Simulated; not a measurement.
# Monte Carlo simulation of the spins in SrCoO₃

SrCoO₃ (space group Pm3̄m, No. 221), a = 3.829 Å. Classical Heisenberg spins (512 of them), simulated by Monte Carlo with exchange couplings computed with PBEsol with a Hubbard term (U − J = 3.5 eV on Co, a chosen value on which the result depends).

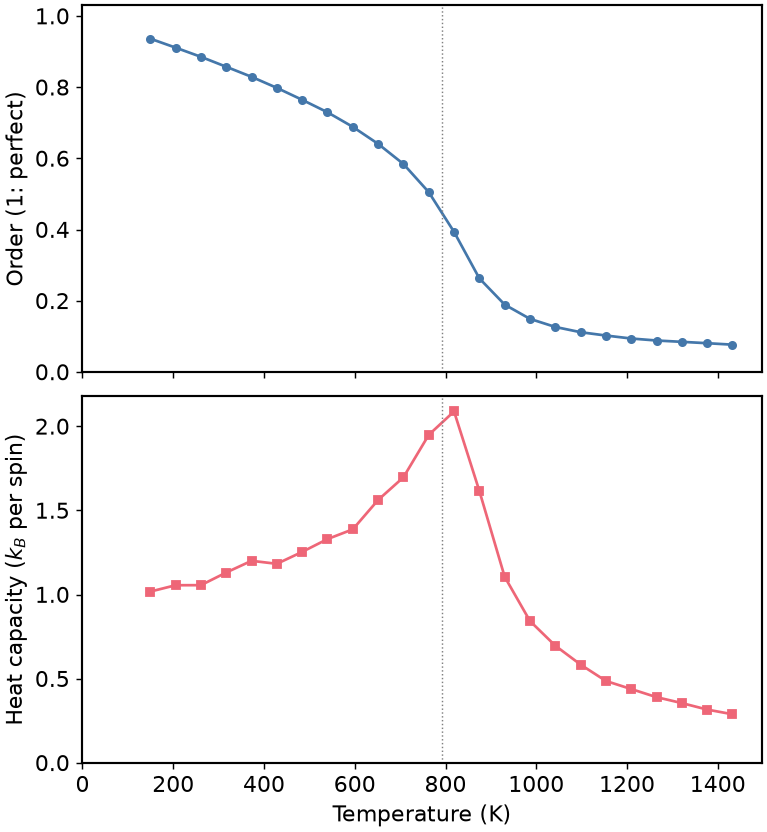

The heat capacity peaks near 793 K, where the ferromagnetic order breaks down; the grid of temperatures makes this uncertain by some 56 K. Mean-field theory with the same couplings puts the transition at 1261 K, about 60 % higher, because it leaves out the fluctuations of neighbouring spins. Couplings and temperature belong to the order that was computed; the real material may order differently. Above the peak a little order remains because the simulated piece of crystal is finite, and the scatter of the points is statistical. Towards low temperature the heat capacity tends to one k_B per spin, not to zero: the spins are classical vectors.

The run (SCF, exchange couplings and bands, from a saved state, PBEsol+U, spin-polarised, SrCoO3, 5 atoms, k-mesh 8×8×8, cutoff 420 eV) took 5.6 min on 4 threads of Arm Neoverse V1, shared host. The earlier runs whose files it reads are not counted.
